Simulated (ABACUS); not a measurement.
## Run report: Pb, band-structure run

System: Pb (Fm-3m, 1 atom in the cell).
Method: Kohn-Sham DFT of a periodic cell, LDA, PseudoDojo NC SR 0.4.1 LDA stringent, no spin polarisation (ABACUS 3.10.1).

The structure derives from an entry of the Crystallography Open Database. It belongs to a series of runs on one base structure; here: bands on the converged density.

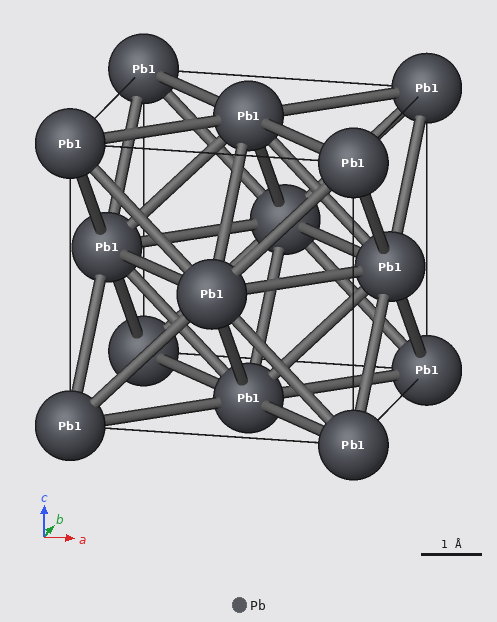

Fig. 1: The input geometry (ball-and-stick view of the cell 4 times as large as that of the calculation, set on its symmetry axes, seen slightly off an axis; atoms are numbered from 1 in the order of the input). Near neighbours in the crystal (not all of them lie inside the picture): Pb has 12 Pb at 3.50 Å.

The input
```
INPUT_PARAMETERS
suffix              Pb
calculation         nscf
basis_type          lcao
pseudo_dir          ./
orbital_dir         ./
symmetry            -1
dft_functional      pz
ecutwfc             100.0
pseudo_rcut         10
nspin               1
nbands              21
ks_solver           genelpa
smearing_method     fd
smearing_sigma      0.00367493
scf_thr             1e-07
scf_nmax            100
mixing_type         broyden
mixing_beta         0.7
init_chg            file
out_band            1
```

File STRU
```
ATOMIC_SPECIES
Pb 207.2000 Pb.upf

NUMERICAL_ORBITAL
Pb_confined-atom_8au_3s3p2d.orb

LATTICE_CONSTANT
6.6144323282

LATTICE_VECTORS
0.0000000000 0.7071067812 0.7071067812
0.7071067812 0.0000000000 0.7071067812
0.7071067812 0.7071067812 0.0000000000

ATOMIC_POSITIONS
Cartesian

Pb
0.0
1
0.0000000000 0.0000000000 0.0000000000 1 1 1
```

File KPT
```
K_POINTS
12
Line
0.00000000 0.00000000 0.00000000 10 // G
0.50000000 0.00000000 0.50000000 10 // X
0.50000000 0.25000000 0.75000000 10 // W
0.37500000 0.37500000 0.75000000 10 // K
0.00000000 0.00000000 0.00000000 10 // G
0.50000000 0.50000000 0.50000000 10 // L
0.62500000 0.25000000 0.62500000 10 // U
0.50000000 0.25000000 0.75000000 10 // W
0.50000000 0.50000000 0.50000000 10 // L
0.37500000 0.37500000 0.75000000 1 // K
0.62500000 0.25000000 0.62500000 10 // U
0.50000000 0.00000000 0.50000000 1 // X
```

Hardware: 4 threads of Intel Xeon @ 2.50GHz (Skylake/Cascade Lake), 16 GiB of memory available, shared host.

Command:
```bash
OMP_NUM_THREADS=1 mpirun -np 4 abacus > log
```

What the program printed
```
ABACUS v3.10.1

               Atomic-orbital Based Ab-initio Computation at UStc

 ------------------------------------------------------------------------------------

 READING GENERAL INFORMATION
                           global_out_dir = OUT.Pb/
                           global_in_card = INPUT
                               pseudo_dir = ./
                              orbital_dir = ./
                                    DSIZE = 4
                                    GSIZE = 1

 READING UNITCELL INFORMATION
                                    ntype = 1
                  lattice constant (Bohr) = 6.61443
              lattice constant (Angstrom) = 3.50021

 READING ATOM TYPE 1
                               atom label = Pb
                      L=0, number of zeta = 3
                      L=1, number of zeta = 3
                      L=2, number of zeta = 2
             number of atom for this type = 1

                        TOTAL ATOM NUMBER = 1
CARTESIAN COORDINATES ( UNIT =       6.614432328200 Bohr ).
    atom                   x                   y                   z     mag                  vx                  vy                  vz
tauc_Pb1            0.0000000000        0.0000000000        0.0000000000  0.0000        0.0000000000        0.0000000000        0.0000000000

                          Volume (Bohr^3) = 204.627
                             Volume (A^3) = 30.3225

 Lattice vectors: (Cartesian coordinate: in unit of a_0)
                   +0           +0.707107           +0.707107
            +0.707107                  +0           +0.707107
            +0.707107           +0.707107                  +0
 Reciprocal vectors: (Cartesian coordinate: in unit of 2 pi/a_0)
            -0.707107           +0.707107           +0.707107
            +0.707107           -0.707107           +0.707107
            +0.707107           +0.707107           -0.707107
 The esolver type has been set to : ksdft_lcao

                PAO radial cut off (Bohr) = 10

 Read in pseudopotential file is Pb.upf
                     pseudopotential type = NC
          exchange-correlation functional = SLAPWNOGXNOGC
                 nonlocal core correction = 1
                        valence electrons = 22
                                     lmax = 2
                           number of zeta = 5
                     number of projectors = 6
                           L of projector = 0
                           L of projector = 0
                           L of projector = 1
                           L of projector = 1
                           L of projector = 2
                           L of projector = 2
 XC functional updated to : pz
          exchange-correlation functional = PZ
     initial pseudo atomic orbital number = 13

 SETUP THE ELECTRONS NUMBER
            electron number of element Pb = 22
      total electron number of element Pb = 22
            AUTOSET number of electrons:  = 22
                           occupied bands = 11
                                   NLOCAL = 22
                                   NBANDS = 21
                                   NBANDS = 21
                                   NLOCAL = 22

%%%%%%%%%%%%%%%%%%%%%%%%%%%%%%%%%%%%%%%%%%%%%%%%%%%%%%%%%%%%%%%%%%%%%%%%%%%%%%%%%%%%%%%%%%%%%%%%%%%%%%%%%%
 Warning: the number of valence electrons in pseudopotential > 4 for Pb: [Xe] 4f14 5d10 6s2 6p2
 Pseudopotentials with additional electrons can yield (more) accurate outcomes, but may be less efficient.
 If you're confident that your chosen pseudopotential is appropriate, you can safely ignore this warning.
%%%%%%%%%%%%%%%%%%%%%%%%%%%%%%%%%%%%%%%%%%%%%%%%%%%%%%%%%%%%%%%%%%%%%%%%%%%%%%%%%%%%%%%%%%%%%%%%%%%%%%%%%%

 SETUP THE PLANE WAVE BASIS
 energy cutoff for charge/potential (unit:Ry) = 400
            fft grid for charge/potential = [ 45, 45, 45 ]
                        fft grid division = [ 3, 3, 3 ]
        big fft grid for charge/potential = [ 15, 15, 15 ]
                                     nbxx = 900
                                     nrxx = 24300

 SETUP PLANE WAVES FOR CHARGE/POTENTIAL
                    number of plane waves = 27581
                         number of sticks = 1201

 PARALLEL PW FOR CHARGE/POTENTIAL
     PROC   COLUMNS(POT)             PW
        1            300           6895
        2            300           6895
        3            300           6895
        4            301           6896
 --------------- sum -------------------
        4           1201          27581
                            number of |g| = 295
                                  max |g| = 442
                                  min |g| = 1.5

----------- Double Check Mixing Parameters Begin ------------
mixing_type: broyden
mixing_beta: 0.7
mixing_gg0: 1
mixing_gg0_min: 0.1
mixing_ndim: 8
----------- Double Check Mixing Parameters End ------------

 SETUP K-POINTS
                                    nspin = 1
                                   nkstot = 102
K-POINTS DIRECT COORDINATES
 KPOINTS    DIRECT_X    DIRECT_Y    DIRECT_Z  WEIGHT
       1  0.00000000  0.00000000  0.00000000  1.0000
       2  0.05000000  0.00000000  0.05000000  1.0000
       3  0.10000000  0.00000000  0.10000000  1.0000
       4  0.15000000  0.00000000  0.15000000  1.0000
       5  0.20000000  0.00000000  0.20000000  1.0000
       6  0.25000000  0.00000000  0.25000000  1.0000
       7  0.30000000  0.00000000  0.30000000  1.0000
       8  0.35000000  0.00000000  0.35000000  1.0000
       9  0.40000000  0.00000000  0.40000000  1.0000
      10  0.45000000  0.00000000  0.45000000  1.0000
      11  0.50000000  0.00000000  0.50000000  1.0000
      12  0.50000000  0.02500000  0.52500000  1.0000
      13  0.50000000  0.05000000  0.55000000  1.0000
      14  0.50000000  0.07500000  0.57500000  1.0000
      15  0.50000000  0.10000000  0.60000000  1.0000
      16  0.50000000  0.12500000  0.62500000  1.0000
      17  0.50000000  0.15000000  0.65000000  1.0000
      18  0.50000000  0.17500000  0.67500000  1.0000
      19  0.50000000  0.20000000  0.70000000  1.0000
      20  0.50000000  0.22500000  0.72500000  1.0000
      21  0.50000000  0.25000000  0.75000000  1.0000
      22  0.48750000  0.26250000  0.75000000  1.0000
      23  0.47500000  0.27500000  0.75000000  1.0000
      24  0.46250000  0.28750000  0.75000000  1.0000
      25  0.45000000  0.30000000  0.75000000  1.0000
      26  0.43750000  0.31250000  0.75000000  1.0000
      27  0.42500000  0.32500000  0.75000000  1.0000
      28  0.41250000  0.33750000  0.75000000  1.0000
      29  0.40000000  0.35000000  0.75000000  1.0000
      30  0.38750000  0.36250000  0.75000000  1.0000
[... 72 further k points ...]

           k-point number in this process = 102
       minimum distributed K point number = 102

[... K-POINTS CARTESIAN COORDINATES: 102 rows ...]

[... K-POINTS DIRECT COORDINATES: 102 rows ...]

 SETUP PLANE WAVES FOR WAVE FUNCTIONS
     energy cutoff for wavefunc (unit:Ry) = 100
              fft grid for wave functions = [ 45, 45, 45 ]
                    number of plane waves = 4285
                         number of sticks = 349

 PARALLEL PW FOR WAVE FUNCTIONS
     PROC   COLUMNS(POT)             PW
        1             88           1073
        2             87           1070
        3             87           1072
        4             87           1070
 --------------- sum -------------------
        4            349           4285

 SET NONLOCAL PSEUDOPOTENTIAL PROJECTORS
 max number of nonlocal projetors among all species is 6

 -------------------------------------------
 NONSELF-CONSISTENT
 -------------------------------------------

 SETUP SEARCHING RADIUS FOR PROGRAM TO SEARCH ADJACENT ATOMS
                  longest orb rcut (Bohr) = 8
   longest nonlocal projector rcut (Bohr) = 1.54
                     search radius (Bohr) = 19.1
              searching radius is (Bohr)) = 19.1
         searching radius unit is (Bohr)) = 6.61
                         PeriodicBoundary = 1
                        Radius(unit:lat0) = 2.88
                                   glayer = [ 5, 5, 5 ]
                             glayer_minus = [ 4, 4, 4 ]

Find the coordinate range of the input atom(unit:lat0).
                                  min_tau = [ -5.66, -5.66, -5.66 ]
                                  max_tau = [ 5.66, 5.66, 5.66 ]
                                BoxNumber = [ 9, 9, 9 ]

 SETUP EXTENDED REAL SPACE GRID FOR GRID INTEGRATION
                          real space grid = [ 45, 45, 45 ]
                 big cell numbers in grid = [ 15, 15, 15 ]
             meshcell numbers in big cell = [ 3, 3, 3 ]
                        extended fft grid = [ 23, 23, 23 ]
                dimension of extened grid = [ 62, 62, 62 ]
                            UnitCellTotal = 125
              Atom number in sub-FFT-grid = 1
    Local orbitals number in sub-FFT-grid = 22
                                ParaV.nnr = 10285
                                 init_chg = file
 try to read charge from file
 Read in the charge density: OUT.Pb//Pb-CHARGE-DENSITY.restart

 LCAO ALGORITHM --------------- ION=   1  ELEC=   1--------------------------------
[... levels at 102 k points of this process ...]

 Density error is 0.00000000000
----------------------------------------------------------
     Energy           Rydberg                 eV
----------------------------------------------------------
 E_KohnSham     -419.4023671795      -5706.2619483288
 E_KS(sigma->0) -419.4019077245      -5706.2556971238
 E_Harris       -419.4023671795      -5706.2619483288
 E_band         -49.0768029905       -667.7241602947
 E_one_elec     -227.3476493914      -3093.2234586288
 E_Hartree      112.5853587326       1531.8023901380
 E_xc           -67.4121877360       -917.1898678559
 E_Ewald        -237.2269698748      -3227.6385095721
 E_entropy(-TS) -0.0009189099        -0.0125024100
 E_descf        0.0000000000         0.0000000000
 E_exx          0.0000000000         0.0000000000
 E_Fermi        0.8829617091         12.0133103594
----------------------------------------------------------

 charge density convergence is achieved
 final etot is -5706.2619483 eV
 EFERMI = 12.013310359 eV

 STATE ENERGY(eV) AND OCCUPATIONS    NSPIN == 1
 1/102 kpoint (Cartesian) = 0.0000 0.0000 0.0000 (882 pws)
       1       -126.645      0.0196078
       2       -68.2211      0.0196078
       3       -68.2211      0.0196078
       4       -68.2211      0.0196078
       5       -3.79042      0.0196078
       6       -3.79042      0.0196078
       7       -3.79042      0.0196078
       8       -3.64464      0.0196078
       9       -3.64464      0.0196078
      10        1.30554      0.0196078
      11        20.7064    6.09888e-78
      12        20.7064    6.09888e-78
      13        20.7064    6.09888e-78
      14        25.1728        0.00000
      15        25.7563        0.00000
      16        25.7563        0.00000
      17        25.7563        0.00000
      18        31.9766        0.00000
      19        31.9766        0.00000
      20        43.5850        0.00000
      21        43.5850        0.00000

 2/102 kpoint (Cartesian) = 0.0000 0.070711 0.0000 (885 pws)
       1       -126.645      0.0196078
       2       -68.2211      0.0196078
       3       -68.2211      0.0196078
       4       -68.2211      0.0196078
       5       -3.79453      0.0196078
       6       -3.78318      0.0196078
       7       -3.78318      0.0196078
       8       -3.64887      0.0196078
       9       -3.64158      0.0196078
      10        1.36949      0.0196078
      11        20.2346    7.64419e-74
      12        20.3908    3.36207e-75
      13        20.3908    3.36207e-75
      14        25.4447        0.00000
      15        25.6840        0.00000
      16        26.1697        0.00000
      17        26.1697        0.00000
      18        31.0047        0.00000
      19        32.0476        0.00000
      20        43.0814        0.00000
      21        43.0814        0.00000

 3/102 kpoint (Cartesian) = 0.0000 0.14142 0.0000 (876 pws)
       1       -126.645      0.0196078
       2       -68.2214      0.0196078
       3       -68.2212      0.0196078
       4       -68.2212      0.0196078
       5       -3.80646      0.0196078
       6       -3.76203      0.0196078
       7       -3.76203      0.0196078
       8       -3.66156      0.0196078
       9       -3.63269      0.0196078
      10        1.56146      0.0196078
      11        19.1965    7.94647e-65
      12        19.6566    8.01198e-69
      13        19.6566    8.01198e-69
      14        24.6383        0.00000
      15        26.5972        0.00000
      16        27.2005        0.00000
      17        27.2005        0.00000
      18        29.3518        0.00000
      19        32.2655        0.00000
      20        41.6821        0.00000
      21        41.6821        0.00000

 4/102 kpoint (Cartesian) = 0.0000 0.21213 0.0000 (875 pws)
       1       -126.645      0.0196078
       2       -68.2218      0.0196078
       3       -68.2213      0.0196078
       4       -68.2213      0.0196078
       5       -3.82500      0.0196078
       6       -3.72871      0.0196078
       7       -3.72871      0.0196078
       8       -3.68248      0.0196078
       9       -3.61882      0.0196078
      10        1.88132      0.0196078
      11        17.9683    3.69794e-54
      12        18.7905    2.67059e-61
      13        18.7905    2.67059e-61
      14        23.6114        0.00000
      15        26.0067        0.00000
      16        28.5704        0.00000
      17        28.5704        0.00000
      18        29.3366        0.00000
      19        32.6449        0.00000
      20        39.7448        0.00000
      21        39.7448        0.00000

 5/102 kpoint (Cartesian) = 0.0000 0.28284 0.0000 (882 pws)
       1       -126.645      0.0196078
       2       -68.2223      0.0196078
       3       -68.2215      0.0196078
       4       -68.2215      0.0196078
       5       -3.84832      0.0196078
       6       -3.71068      0.0196078
       7       -3.68606      0.0196078
       8       -3.68606      0.0196078
       9       -3.60131      0.0196078
      10        2.32762      0.0196078
      11        16.6706    6.91521e-43
      12        17.9339    7.36574e-54
      13        17.9339    7.36574e-54
      14        22.6013        0.00000
      15        24.1433        0.00000
      16        30.1099        0.00000
      17        30.1099        0.00000
      18        30.8201        0.00000
      19        33.2074        0.00000
      20        38.0160        0.00000
      21        38.0160        0.00000

 6/102 kpoint (Cartesian) = 0.0000 0.35355 0.0000 (886 pws)
       1       -126.645      0.0196078
       2       -68.2227      0.0196078
       3       -68.2217      0.0196078
       4       -68.2217      0.0196078
       5       -3.87410      0.0196078
       6       -3.74408      0.0196078
       7       -3.63789      0.0196078
       8       -3.63789      0.0196078
       9       -3.58185      0.0196078
      10        2.89630      0.0196078
      11        15.3351    2.75329e-31
      12        17.1471    5.02050e-47
      13        17.1471    5.02050e-47
      14        21.7346    7.14573e-87
      15        22.3431        0.00000
      16        31.4841        0.00000
      17        31.4841        0.00000
      18        32.6019        0.00000
      19        33.9748        0.00000
      20        37.7783        0.00000
      21        37.7783        0.00000

[... levels at 96 further k points ...]

 --------------------------------------------
 !FINAL_ETOT_IS -5706.261948328846 eV
 --------------------------------------------

 Output bands in file: OUT.Pb/BANDS_1.dat
```

Standard output
```
ABACUS v3.10.1

               Atomic-orbital Based Ab-initio Computation at UStc

 dft_functional readin is: pz
 dft_functional in pseudopot file is: SLAPWNOGXNOGC
 Please make sure this is what you need

%%%%%%%%%%%%%%%%%%%%%%%%%%%%%%%%%%%%%%%%%%%%%%%%%%%%%%%%%%%%%%%%%%%%%%%%%%%%%%%%%%%%%%%%%%%%%%%%%%%%%%%%%
 Warning: the number of valence electrons in pseudopotential > 4 for Pb: [Xe] 4f14 5d10 6s2 6p2
 Pseudopotentials with additional electrons can yield (more) accurate outcomes, but may be less efficient.
 If you're confident that your chosen pseudopotential is appropriate, you can safely ignore this warning.
%%%%%%%%%%%%%%%%%%%%%%%%%%%%%%%%%%%%%%%%%%%%%%%%%%%%%%%%%%%%%%%%%%%%%%%%%%%%%%%%%%%%%%%%%%%%%%%%%%%%%%%%%

 UNIFORM GRID DIM        : 45 * 45 * 45
 UNIFORM GRID DIM(BIG)   : 15 * 15 * 15
 ---------------------------------------------------------
 ---------------------------------------------------------
 SPIN    KPOINTS         PROCESSORS  THREADS     NBASE
 1       102             4           4           22
 ---------------------------------------------------------
 Use Systematically Improvable Atomic bases
 ---------------------------------------------------------
 ELEMENT ORBITALS        NBASE       NATOM       XC
 Pb      3s3p2d-8au      22          1
 ---------------------------------------------------------
 Initial plane wave basis and FFT box
 ---------------------------------------------------------
 -------------------------------------------
 NONSELF-CONSISTENT :
 -------------------------------------------
 START CHARGE      : file
 ITER       ETOT/eV          EDIFF/eV         DRHO     TIME/s
 GE1     -5.70626195e+03   0.00000000e+00   0.0000e+00   0.40
```

Key numbers

| quantity | value |
| --- | --- |
| outcome | converged |
| space group (tolerance 0.01 Å) | Fm-3m (225) |
| electrons treated | 22 |
| Fermi energy of the self-consistent step | 13.074 eV |
| wall time | 0.86 s (CPU time 3.1 s) |
| peak memory | 0.36 GiB |

Notes

Points of doubt noted for this run: home made orbitals. Spin–orbit coupling is left out, which matters for Pb.
